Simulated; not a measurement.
# CH3Al (singlet): B2PLYP, RKS PBE0 over a scan of the distance Al1–H3, cc-pVDZ

How well do these functionals follow the top wave-function level for CH3Al (singlet) over a scan of the distance Al1–H3?

Method: cc-pVDZ, all electrons in the functionals, frozen cores in the correlation of double hybrids and RPA; program: unnamed code, Gaussian basis.

The runs, in order: B2PLYP, RKS PBE0, at 1.282 Å; 1.397 Å; 1.583 Å; 1.698 Å; 1.906 Å; 2.231 Å; 2.513 Å; 2.911 Å; 3.444 Å; 4.240 Å; 5.477 Å.

23 further runs of the same task are left out: 2 for a known fault of the program, 16 that didn't finish, 5 set aside as unsound or not needed.

## Step 1: What is computed

The geometry derives from a PBE0/def2-TZVP stationary point (not a proven minimum). One bond is set to the value named and the two fragments are kept rigid.

5 atoms, charge 0, spin multiplicity 1.

Atoms are counted from 1 here; the program's logs count them from 0.

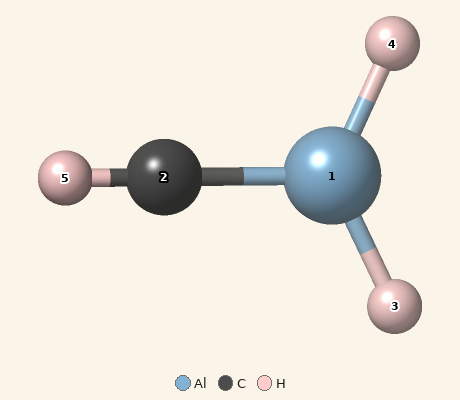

The structure; aluminium light blue, carbon dark grey, hydrogen pink; atoms are numbered from 1 in the order of the file.

No dispersion term is added.

The geometry shown and the zero of energy belong to the point 1.583 Å. The yardstick, UCCSD(T), and other wave-function levels (R restricted, U unrestricted, valence and pair active spaces) come from earlier runs.

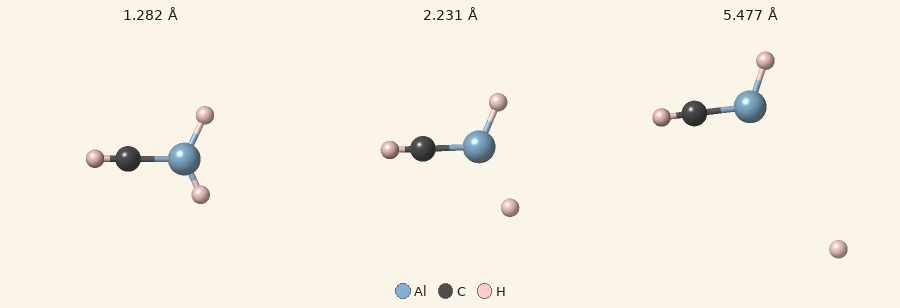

Three points of the scan; sticks are drawn by distance.

## Step 2: B2PLYP, 1.282 Å

The input, in.yaml:

```yaml
crystal:
  periodic: [false, false, false]
  atoms:
    - {symbol: Al, position_ang: [0.000000, 0.006530, 0.568456]}
    - {symbol: C, position_ang: [0.000000, 0.006530, -1.276591]}
    - {symbol: H, position_ang: [0.000000, 1.166817, 1.113670]}
    - {symbol: H, position_ang: [0.000000, -1.425946, 1.241570]}
    - {symbol: H, position_ang: [0.000000, 0.006530, -2.360280]}
basis:
  gaussian: {orbitals: cc-pVDZ}
magnetization: {spin_polarized: true, initial_magnetization: 0}
hamiltonian: {xc: {name: B2PLYP}}
correlation: {electrons: outside_noble_gas}
```

The run is started by

```console
$ dft run in.yaml --threads 1 --pin off --events-out ev --progress --plain --max-ram 2393MiB
```

Standard output:

```text
Functional definition: B2PLYP
  name "B2PLYP"
  cite "Grimme, J. Chem. Phys. 124, 034108 (2006) doi:10.1063/1.2148954"
  cite "Becke, Phys. Rev. A 38, 3098 (1988) doi:10.1103/PhysRevA.38.3098"
  cite "Lee, Yang & Parr, Phys. Rev. B 37, 785 (1988) doi:10.1103/PhysRevB.37.785"
  parameter a = 0.53
  parameter c = 0.27
  exchange = (1 - a)*b88_x + a*exact_x
  correlation = (1 - c)*lyp_c + c*(mp2_os + mp2_ss)
443 factors; integrals over basis functions are off by at most 8.5e-4 eV
mean field evaluation 1: about -7669.7578 eV, gradient 1.2e1 eV
mean field evaluation 2: about -7669.7814 eV, gradient 1.2e1 eV
mean field evaluation 4: about -7670.7132 eV, gradient 9.0e-1 eV
mean field evaluation 8: about -7670.7231 eV, gradient 8.0e-3 eV
mean field evaluation 16: about -7670.7231 eV, gradient 5.2e-6 eV
mean field evaluation 32: about -7670.7229 eV, gradient 1.3e-1 eV
mean field -7671.41660049 eV, -281.9193601951 hartree, gradient 4.1e-6 eV, S^2 0.943720; 5 other end points of the search recorded, 0 dependent functions left out
6 core orbitals not correlated: weight in the atoms' cores, before any rotation towards them, 1.000 or more for the frozen orbitals, at most 0.000 for the correlated occupied ones
reference -7671.41674303 eV, -281.9193654332 hartree; 5, 5 occupied and 36, 36 virtual orbitals, 443 factors
second order -5.26252378 eV of doubles, -0.00000000 eV of singles
Total energy: -7672.83762445 eV, -281.9715818622 hartree
```

Run time: 5.5 s. Hardware: 1 thread of Arm Neoverse V1, shared host.

From the report: ⟨S²⟩ of the determinant 0.944 (pure singlet: 0.00). The determinant is far from a pure spin state, so its energy mixes those of several spin states (harmless only where they are near-degenerate, as at dissociation).

## Step 3: B2PLYP, 1.397 Å

The input, in.yaml:

```yaml
crystal:
  periodic: [false, false, false]
  atoms:
    - {symbol: Al, position_ang: [0.000000, 0.004033, 0.567283]}
    - {symbol: C, position_ang: [0.000000, 0.004033, -1.277764]}
    - {symbol: H, position_ang: [0.000000, 1.268402, 1.161404]}
    - {symbol: H, position_ang: [0.000000, -1.428443, 1.240397]}
    - {symbol: H, position_ang: [0.000000, 0.004033, -2.361453]}
basis:
  gaussian: {orbitals: cc-pVDZ}
magnetization: {spin_polarized: true, initial_magnetization: 0}
hamiltonian: {xc: {name: B2PLYP}}
correlation: {electrons: outside_noble_gas}
```

Launched as before.

Standard output, shortened:

```text
Functional definition: B2PLYP
  name "B2PLYP"
  cite "Grimme, J. Chem. Phys. 124, 034108 (2006) doi:10.1063/1.2148954"
  cite "Becke, Phys. Rev. A 38, 3098 (1988) doi:10.1103/PhysRevA.38.3098"
  cite "Lee, Yang & Parr, Phys. Rev. B 37, 785 (1988) doi:10.1103/PhysRevB.37.785"
[...]
443 factors; integrals over basis functions are off by at most 8.5e-4 eV
[...]
mean field -7672.04255408 eV, -281.9423635651 hartree, gradient 2.5e-6 eV, S^2 0.944435; 5 other end points of the search recorded, 0 dependent functions left out
6 core orbitals not correlated: weight in the atoms' cores, before any rotation towards them, 1.000 or more for the frozen orbitals, at most 0.000 for the correlated occupied ones
reference -7672.04269688 eV, -281.9423688131 hartree; 5, 5 occupied and 36, 36 virtual orbitals, 443 factors
second order -5.25766904 eV of doubles, -0.00000000 eV of singles
Total energy: -7673.46226752 eV, -281.9945370719 hartree
```

Run time: 5.5 s. Hardware: 1 thread of Arm Neoverse V1, shared host.

From the report: ⟨S²⟩ of the determinant 0.944 (pure singlet: 0.00). The determinant is far from a pure spin state, so its energy mixes those of several spin states (harmless only where they are near-degenerate, as at dissociation).

## Step 4: B2PLYP, 1.583 Å

The input, in.yaml:

```yaml
crystal:
  periodic: [false, false, false]
  atoms:
    - {symbol: Al, position_ang: [0.000000, 0.000000, 0.565388]}
    - {symbol: C, position_ang: [0.000000, 0.000000, -1.279659]}
    - {symbol: H, position_ang: [0.000000, 1.432477, 1.238502]}
    - {symbol: H, position_ang: [0.000000, -1.432476, 1.238502]}
    - {symbol: H, position_ang: [0.000000, 0.000000, -2.363348]}
basis:
  gaussian: {orbitals: cc-pVDZ}
magnetization: {spin_polarized: true, initial_magnetization: 0}
hamiltonian: {xc: {name: B2PLYP}}
correlation: {electrons: outside_noble_gas}
```

The command is unchanged.

Standard output, shortened:

```text
Functional definition: B2PLYP
  name "B2PLYP"
  cite "Grimme, J. Chem. Phys. 124, 034108 (2006) doi:10.1063/1.2148954"
  cite "Becke, Phys. Rev. A 38, 3098 (1988) doi:10.1103/PhysRevA.38.3098"
  cite "Lee, Yang & Parr, Phys. Rev. B 37, 785 (1988) doi:10.1103/PhysRevB.37.785"
[...]
443 factors; integrals over basis functions are off by at most 8.6e-4 eV
[...]
mean field -7672.33838429 eV, -281.9532351248 hartree, gradient 2.7e-6 eV, S^2 0.946029; 5 other end points of the search recorded, 0 dependent functions left out
6 core orbitals not correlated: weight in the atoms' cores, before any rotation towards them, 1.000 or more for the frozen orbitals, at most 0.000 for the correlated occupied ones
reference -7672.33852783 eV, -281.9532403998 hartree; 5, 5 occupied and 36, 36 virtual orbitals, 443 factors
second order -5.26472746 eV of doubles, -0.00000000 eV of singles
Total energy: -7673.76000424 eV, -282.0054786945 hartree
```

Run time: 5 s. Hardware: 1 thread of Arm Neoverse V1, shared host.

From the report: ⟨S²⟩ of the determinant 0.946 (pure singlet: 0.00). The determinant is far from a pure spin state, so its energy mixes those of several spin states (harmless only where they are near-degenerate, as at dissociation).

## Step 5: B2PLYP, 1.698 Å

The input, in.yaml:

```yaml
crystal:
  periodic: [false, false, false]
  atoms:
    - {symbol: Al, position_ang: [0.000000, -0.002502, 0.564212]}
    - {symbol: C, position_ang: [0.000000, -0.002502, -1.280835]}
    - {symbol: H, position_ang: [0.000000, 1.534290, 1.286343]}
    - {symbol: H, position_ang: [0.000000, -1.434978, 1.237326]}
    - {symbol: H, position_ang: [0.000000, -0.002502, -2.364524]}
basis:
  gaussian: {orbitals: cc-pVDZ}
magnetization: {spin_polarized: true, initial_magnetization: 0}
hamiltonian: {xc: {name: B2PLYP}}
correlation: {electrons: outside_noble_gas}
```

The command is unchanged.

Standard output, shortened:

```text
Functional definition: B2PLYP
  name "B2PLYP"
  cite "Grimme, J. Chem. Phys. 124, 034108 (2006) doi:10.1063/1.2148954"
  cite "Becke, Phys. Rev. A 38, 3098 (1988) doi:10.1103/PhysRevA.38.3098"
  cite "Lee, Yang & Parr, Phys. Rev. B 37, 785 (1988) doi:10.1103/PhysRevB.37.785"
[...]
443 factors; integrals over basis functions are off by at most 9.5e-4 eV
[...]
mean field -7672.25851206 eV, -281.9502998747 hartree, gradient 2.7e-6 eV, S^2 0.947257; 5 other end points of the search recorded, 0 dependent functions left out
6 core orbitals not correlated: weight in the atoms' cores, before any rotation towards them, 1.000 or more for the frozen orbitals, at most 0.000 for the correlated occupied ones
reference -7672.25865633 eV, -281.9503051763 hartree; 5, 5 occupied and 36, 36 virtual orbitals, 443 factors
second order -5.27820655 eV of doubles, -0.00000000 eV of singles
Total energy: -7673.68377210 eV, -282.0026772148 hartree
```

Run time: 5.5 s. Hardware: 1 thread of Arm Neoverse V1, shared host.

From the report: ⟨S²⟩ of the determinant 0.947 (pure singlet: 0.00). The determinant is far from a pure spin state, so its energy mixes those of several spin states (harmless only where they are near-degenerate, as at dissociation).

From 1.583 Å: +7.4 kJ/mol.

## Step 6: B2PLYP, 1.906 Å

The input, in.yaml:

```yaml
crystal:
  periodic: [false, false, false]
  atoms:
    - {symbol: Al, position_ang: [0.000000, -0.007019, 0.562090]}
    - {symbol: C, position_ang: [0.000000, -0.007019, -1.282957]}
    - {symbol: H, position_ang: [0.000000, 1.718026, 1.372680]}
    - {symbol: H, position_ang: [0.000000, -1.439495, 1.235204]}
    - {symbol: H, position_ang: [0.000000, -0.007019, -2.366646]}
basis:
  gaussian: {orbitals: cc-pVDZ}
magnetization: {spin_polarized: true, initial_magnetization: 0}
hamiltonian: {xc: {name: B2PLYP}}
correlation: {electrons: outside_noble_gas}
```

Launched as before.

Standard output, shortened:

```text
Functional definition: B2PLYP
  name "B2PLYP"
  cite "Grimme, J. Chem. Phys. 124, 034108 (2006) doi:10.1063/1.2148954"
  cite "Becke, Phys. Rev. A 38, 3098 (1988) doi:10.1103/PhysRevA.38.3098"
  cite "Lee, Yang & Parr, Phys. Rev. B 37, 785 (1988) doi:10.1103/PhysRevB.37.785"
[...]
443 factors; integrals over basis functions are off by at most 1.1e-3 eV
[...]
mean field -7671.85006634 eV, -281.9352897714 hartree, gradient 2.5e-6 eV, S^2 0.949774; 5 other end points of the search recorded, 0 dependent functions left out
6 core orbitals not correlated: weight in the atoms' cores, before any rotation towards them, 1.000 or more for the frozen orbitals, at most 0.000 for the correlated occupied ones
reference -7671.85021207 eV, -281.9352951267 hartree; 5, 5 occupied and 36, 36 virtual orbitals, 443 factors
second order -5.31968314 eV of doubles, -0.00000000 eV of singles
Total energy: -7673.28652652 eV, -281.9880787091 hartree
```

Wall time 5.5 s (1 thread of Arm Neoverse V1, shared host).

From the report: ⟨S²⟩ of the determinant 0.950 (pure singlet: 0.00). The determinant is far from a pure spin state, so its energy mixes those of several spin states (harmless only where they are near-degenerate, as at dissociation).

From 1.583 Å: +45.7 kJ/mol.

## Step 7: B2PLYP, 2.231 Å

The input, in.yaml:

```yaml
crystal:
  periodic: [false, false, false]
  atoms:
    - {symbol: Al, position_ang: [0.000000, -0.014075, 0.558774]}
    - {symbol: C, position_ang: [0.000000, -0.014075, -1.286273]}
    - {symbol: H, position_ang: [0.000000, 2.005114, 1.507582]}
    - {symbol: H, position_ang: [0.000000, -1.446551, 1.231888]}
    - {symbol: H, position_ang: [0.000000, -0.014075, -2.369962]}
basis:
  gaussian: {orbitals: cc-pVDZ}
magnetization: {spin_polarized: true, initial_magnetization: 0}
hamiltonian: {xc: {name: B2PLYP}}
correlation: {electrons: outside_noble_gas}
```

Same command.

Standard output, shortened:

```text
Functional definition: B2PLYP
  name "B2PLYP"
  cite "Grimme, J. Chem. Phys. 124, 034108 (2006) doi:10.1063/1.2148954"
  cite "Becke, Phys. Rev. A 38, 3098 (1988) doi:10.1103/PhysRevA.38.3098"
  cite "Lee, Yang & Parr, Phys. Rev. B 37, 785 (1988) doi:10.1103/PhysRevB.37.785"
[...]
443 factors; integrals over basis functions are off by at most 1.0e-3 eV
[...]
mean field -7670.94595036 eV, -281.9020641220 hartree, gradient 5.0e-6 eV, S^2 0.954146; 7 other end points of the search recorded, 0 dependent functions left out
6 core orbitals not correlated: weight in the atoms' cores, before any rotation towards them, 1.000 or more for the frozen orbitals, at most 0.000 for the correlated occupied ones
reference -7670.94609795 eV, -281.9020695457 hartree; 5, 5 occupied and 36, 36 virtual orbitals, 443 factors
second order -5.43103898 eV of doubles, -0.00000000 eV of singles
Total energy: -7672.41247848 eV, -281.9559580361 hartree
```

Wall time 6 s (1 thread of Arm Neoverse V1, shared host).

From the report: ⟨S²⟩ of the determinant 0.954 (pure singlet: 0.00). The determinant is far from a pure spin state, so its energy mixes those of several spin states (harmless only where they are near-degenerate, as at dissociation).

From 1.583 Å: +130.0 kJ/mol.

## Step 8: B2PLYP, 2.513 Å

The input, in.yaml:

```yaml
crystal:
  periodic: [false, false, false]
  atoms:
    - {symbol: Al, position_ang: [0.000000, -0.020198, 0.555897]}
    - {symbol: C, position_ang: [0.000000, -0.020198, -1.289150]}
    - {symbol: H, position_ang: [0.000000, 2.254219, 1.624635]}
    - {symbol: H, position_ang: [0.000000, -1.452674, 1.229011]}
    - {symbol: H, position_ang: [0.000000, -0.020198, -2.372839]}
basis:
  gaussian: {orbitals: cc-pVDZ}
magnetization: {spin_polarized: true, initial_magnetization: 0}
hamiltonian: {xc: {name: B2PLYP}}
correlation: {electrons: outside_noble_gas}
```

Launched as before.

Standard output, shortened:

```text
Functional definition: B2PLYP
  name "B2PLYP"
  cite "Grimme, J. Chem. Phys. 124, 034108 (2006) doi:10.1063/1.2148954"
  cite "Becke, Phys. Rev. A 38, 3098 (1988) doi:10.1103/PhysRevA.38.3098"
  cite "Lee, Yang & Parr, Phys. Rev. B 37, 785 (1988) doi:10.1103/PhysRevB.37.785"
[...]
443 factors; integrals over basis functions are off by at most 9.0e-4 eV
[...]
mean field -7670.18138291 eV, -281.8739667864 hartree, gradient 4.4e-10 eV, S^2 1.171999; 11 other end points of the search recorded, 0 dependent functions left out
6 core orbitals not correlated: weight in the atoms' cores, before any rotation towards them, 1.000 or more for the frozen orbitals, at most 0.000 for the correlated occupied ones
reference -7670.18153454 eV, -281.8739723586 hartree; 5, 5 occupied and 36, 36 virtual orbitals, 443 factors
second order -5.27114967 eV of doubles, -0.00000000 eV of singles
Total energy: -7671.60474495 eV, -281.9262743765 hartree
```

Run time: 18 s. Hardware: 1 thread of Arm Neoverse V1, shared host.

From the report: ⟨S²⟩ of the determinant 1.172 (pure singlet: 0.00). The determinant is far from a pure spin state, so its energy mixes those of several spin states (harmless only where they are near-degenerate, as at dissociation).

From 1.583 Å: +208.0 kJ/mol.

## Step 9: B2PLYP, 2.911 Å

The input, in.yaml:

```yaml
crystal:
  periodic: [false, false, false]
  atoms:
    - {symbol: Al, position_ang: [0.000000, -0.028839, 0.551837]}
    - {symbol: C, position_ang: [0.000000, -0.028839, -1.293210]}
    - {symbol: H, position_ang: [0.000000, 2.605791, 1.789837]}
    - {symbol: H, position_ang: [0.000000, -1.461315, 1.224951]}
    - {symbol: H, position_ang: [0.000000, -0.028839, -2.376899]}
basis:
  gaussian: {orbitals: cc-pVDZ}
magnetization: {spin_polarized: true, initial_magnetization: 0}
hamiltonian: {xc: {name: B2PLYP}}
correlation: {electrons: outside_noble_gas}
```

Launched as before.

Standard output, shortened:

```text
Functional definition: B2PLYP
  name "B2PLYP"
  cite "Grimme, J. Chem. Phys. 124, 034108 (2006) doi:10.1063/1.2148954"
  cite "Becke, Phys. Rev. A 38, 3098 (1988) doi:10.1103/PhysRevA.38.3098"
  cite "Lee, Yang & Parr, Phys. Rev. B 37, 785 (1988) doi:10.1103/PhysRevB.37.785"
[...]
443 factors; integrals over basis functions are off by at most 9.2e-4 eV
[...]
mean field -7669.57384766 eV, -281.8516402777 hartree, gradient 2.0e-6 eV, S^2 1.483198; 13 other end points of the search recorded, 0 dependent functions left out
6 core orbitals not correlated: weight in the atoms' cores, before any rotation towards them, 1.000 or more for the frozen orbitals, at most 0.000 for the correlated occupied ones
reference -7669.57400752 eV, -281.8516461523 hartree; 5, 5 occupied and 36, 36 virtual orbitals, 443 factors
second order -5.00713861 eV of doubles, -0.00000000 eV of singles
Total energy: -7670.92593494 eV, -281.9013285688 hartree
```

Run time: 16 s. Hardware: 1 thread of Arm Neoverse V1, shared host.

From the report: ⟨S²⟩ of the determinant 1.483 (pure singlet: 0.00). The determinant is far from a pure spin state, so its energy mixes those of several spin states (harmless only where they are near-degenerate, as at dissociation).

From 1.583 Å: +273.4 kJ/mol.

## Step 10: B2PLYP, 3.444 Å

The input, in.yaml:

```yaml
crystal:
  periodic: [false, false, false]
  atoms:
    - {symbol: Al, position_ang: [0.000000, -0.040411, 0.546399]}
    - {symbol: C, position_ang: [0.000000, -0.040411, -1.298648]}
    - {symbol: H, position_ang: [0.000000, 3.076616, 2.011075]}
    - {symbol: H, position_ang: [0.000000, -1.472887, 1.219513]}
    - {symbol: H, position_ang: [0.000000, -0.040411, -2.382337]}
basis:
  gaussian: {orbitals: cc-pVDZ}
magnetization: {spin_polarized: true, initial_magnetization: 0}
hamiltonian: {xc: {name: B2PLYP}}
correlation: {electrons: outside_noble_gas}
```

Launched as before.

Standard output, shortened:

```text
Functional definition: B2PLYP
  name "B2PLYP"
  cite "Grimme, J. Chem. Phys. 124, 034108 (2006) doi:10.1063/1.2148954"
  cite "Becke, Phys. Rev. A 38, 3098 (1988) doi:10.1103/PhysRevA.38.3098"
  cite "Lee, Yang & Parr, Phys. Rev. B 37, 785 (1988) doi:10.1103/PhysRevB.37.785"
[...]
444 factors; integrals over basis functions are off by at most 9.2e-4 eV
[...]
mean field -7669.35270993 eV, -281.8435136161 hartree, gradient 7.9e-6 eV, S^2 1.771702; 12 other end points of the search recorded, 0 dependent functions left out
6 core orbitals not correlated: weight in the atoms' cores, before any rotation towards them, 1.000 or more for the frozen orbitals, at most 0.000 for the correlated occupied ones
reference -7669.35287635 eV, -281.8435197319 hartree; 5, 5 occupied and 36, 36 virtual orbitals, 444 factors
second order -4.76998513 eV of doubles, -0.00000000 eV of singles
Total energy: -7670.64077234 eV, -281.8908490365 hartree
```

Run time: 13 s. Hardware: 1 thread of Arm Neoverse V1, shared host.

From the report: ⟨S²⟩ of the determinant 1.772 (pure singlet: 0.00). The determinant is far from a pure spin state, so its energy mixes those of several spin states (harmless only where they are near-degenerate, as at dissociation).

From 1.583 Å: +301.0 kJ/mol.

## Step 11: B2PLYP, 4.240 Å

The input, in.yaml:

```yaml
crystal:
  periodic: [false, false, false]
  atoms:
    - {symbol: Al, position_ang: [0.000000, -0.057694, 0.538278]}
    - {symbol: C, position_ang: [0.000000, -0.057694, -1.306769]}
    - {symbol: H, position_ang: [0.000000, 3.779761, 2.341480]}
    - {symbol: H, position_ang: [0.000000, -1.490170, 1.211392]}
    - {symbol: H, position_ang: [0.000000, -0.057694, -2.390458]}
basis:
  gaussian: {orbitals: cc-pVDZ}
magnetization: {spin_polarized: true, initial_magnetization: 0}
hamiltonian: {xc: {name: B2PLYP}}
correlation: {electrons: outside_noble_gas}
```

Same command.

Standard output, shortened:

```text
Functional definition: B2PLYP
  name "B2PLYP"
  cite "Grimme, J. Chem. Phys. 124, 034108 (2006) doi:10.1063/1.2148954"
  cite "Becke, Phys. Rev. A 38, 3098 (1988) doi:10.1103/PhysRevA.38.3098"
  cite "Lee, Yang & Parr, Phys. Rev. B 37, 785 (1988) doi:10.1103/PhysRevB.37.785"
[...]
444 factors; integrals over basis functions are off by at most 9.3e-4 eV
[...]
mean field -7669.44997834 eV, -281.8470881642 hartree, gradient 3.5e-6 eV, S^2 1.785091; 12 other end points of the search recorded, 0 dependent functions left out
6 core orbitals not correlated: weight in the atoms' cores, before any rotation towards them, 1.000 or more for the frozen orbitals, at most 0.000 for the correlated occupied ones
reference -7669.45015682 eV, -281.8470947231 hartree; 5, 5 occupied and 36, 36 virtual orbitals, 444 factors
second order -4.73272519 eV of doubles, -0.00000000 eV of singles
Total energy: -7670.72799262 eV, -281.8940543226 hartree
```

Run time: 13 s. Hardware: 1 thread of Arm Neoverse V1, shared host.

From the report: ⟨S²⟩ of the determinant 1.785 (pure singlet: 0.00). The determinant is far from a pure spin state, so its energy mixes those of several spin states (harmless only where they are near-degenerate, as at dissociation).

From 1.583 Å: +292.5 kJ/mol.

(Continued in part 2 of 2.)
